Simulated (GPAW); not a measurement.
# Bands of Bi₂Te₂Se along high-symmetry lines

Bi₂Te₂Se (space group R3̄m, No. 166), with a = 4.322 Å and c = 31.757 Å. These bands were taken from an LDA calculation by GPAW (a plane-wave cutoff of 450 eV). Dots are the computed points. Zero is the top of the valence band.

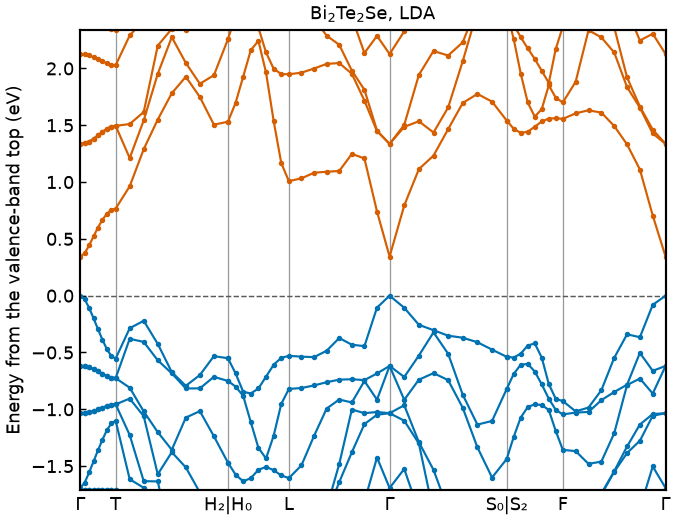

Both band edges lie at Γ on this path. The smallest gap on the path, 0.34 eV, is a vertical one to within 0.01 eV. No spin–orbit coupling is included, which for Bi and Te changes the bands noticeably.

| point | highest filled (eV) | lowest empty (eV) | difference (eV) |
| --- | --- | --- | --- |
| Γ | 0.00 | 0.34 | 0.34 |
| T | −0.55 | 0.77 | 1.32 |
| H₂ | −0.55 | 1.53 | 2.08 |
| H₀ | −0.55 | 1.53 | 2.08 |
| L | −0.53 | 1.01 | 1.54 |
| S₀ | −0.54 | 1.54 | 2.08 |
| S₂ | −0.54 | 1.54 | 2.08 |
| F | −0.93 | 1.56 | 2.48 |

Measured cost of this study's runs, whether or not they are used above (GPAW, LDA, Bi2Te2Se, 5 atoms, cutoff 450 eV), all on 8 MPI ranks of Intel Xeon Platinum 8259CL at 2.50GHz (Skylake/Cascade Lake), shared host:

| run | k-mesh | wall time |
| --- | --- | --- |
| SCF | 6×6×6 | 47 s |
| bands | – | 47 s |

Each time is that of one step. Some steps read the files of earlier runs, which need not all be listed here.
